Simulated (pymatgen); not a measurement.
# X-ray and neutron powder patterns of MgI₂

MgI₂ in the trigonal space group P3̄m1, a = 4.140 Å and c = 6.880 Å. Both patterns were computed from this one structure by kinematic theory, for Cu Kα radiation (1.5418 Å) and neutrons of 2.0775 Å (nuclear scattering alone). The axis Q = 4π sin θ/λ doesn’t depend on the wavelength, so lines of the same planes stand at the same place.

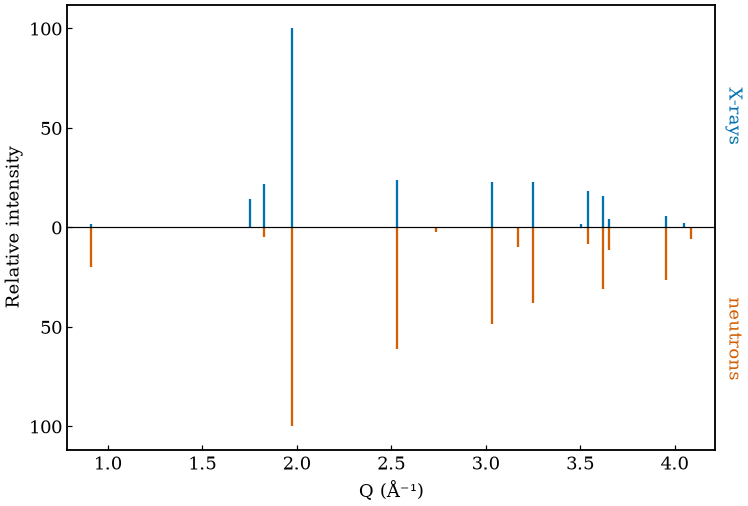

(011), at d = 3.179 Å, is the strongest line with both in the range shown. (102) goes from 24 % with X-rays to 61 % with neutrons. X-rays scatter from electrons, so I with 53 of them outweighs Mg with 12, and the atoms' scattering falls off towards high Q. Neutrons scatter from nuclei, without such a fall-off, and with scattering lengths that have nothing to do with the number of electrons: 5.3 fm for I and 5.4 fm for Mg. The X-ray pattern was computed with B factors of 0.5 to 0.8 Å², the neutron pattern with B factors of 0.9 to 1.4 Å². Both patterns are scaled to their strongest line in the range shown; lines under about 0.5 % are missing.

Run times and hardware (pymatgen, MgI2), all on 1 thread of Arm Neoverse V1, shared host:

| run | wall time |
| --- | --- |
| X-ray powder pattern | 1.3 s |
| neutron powder pattern | 1.3 s |
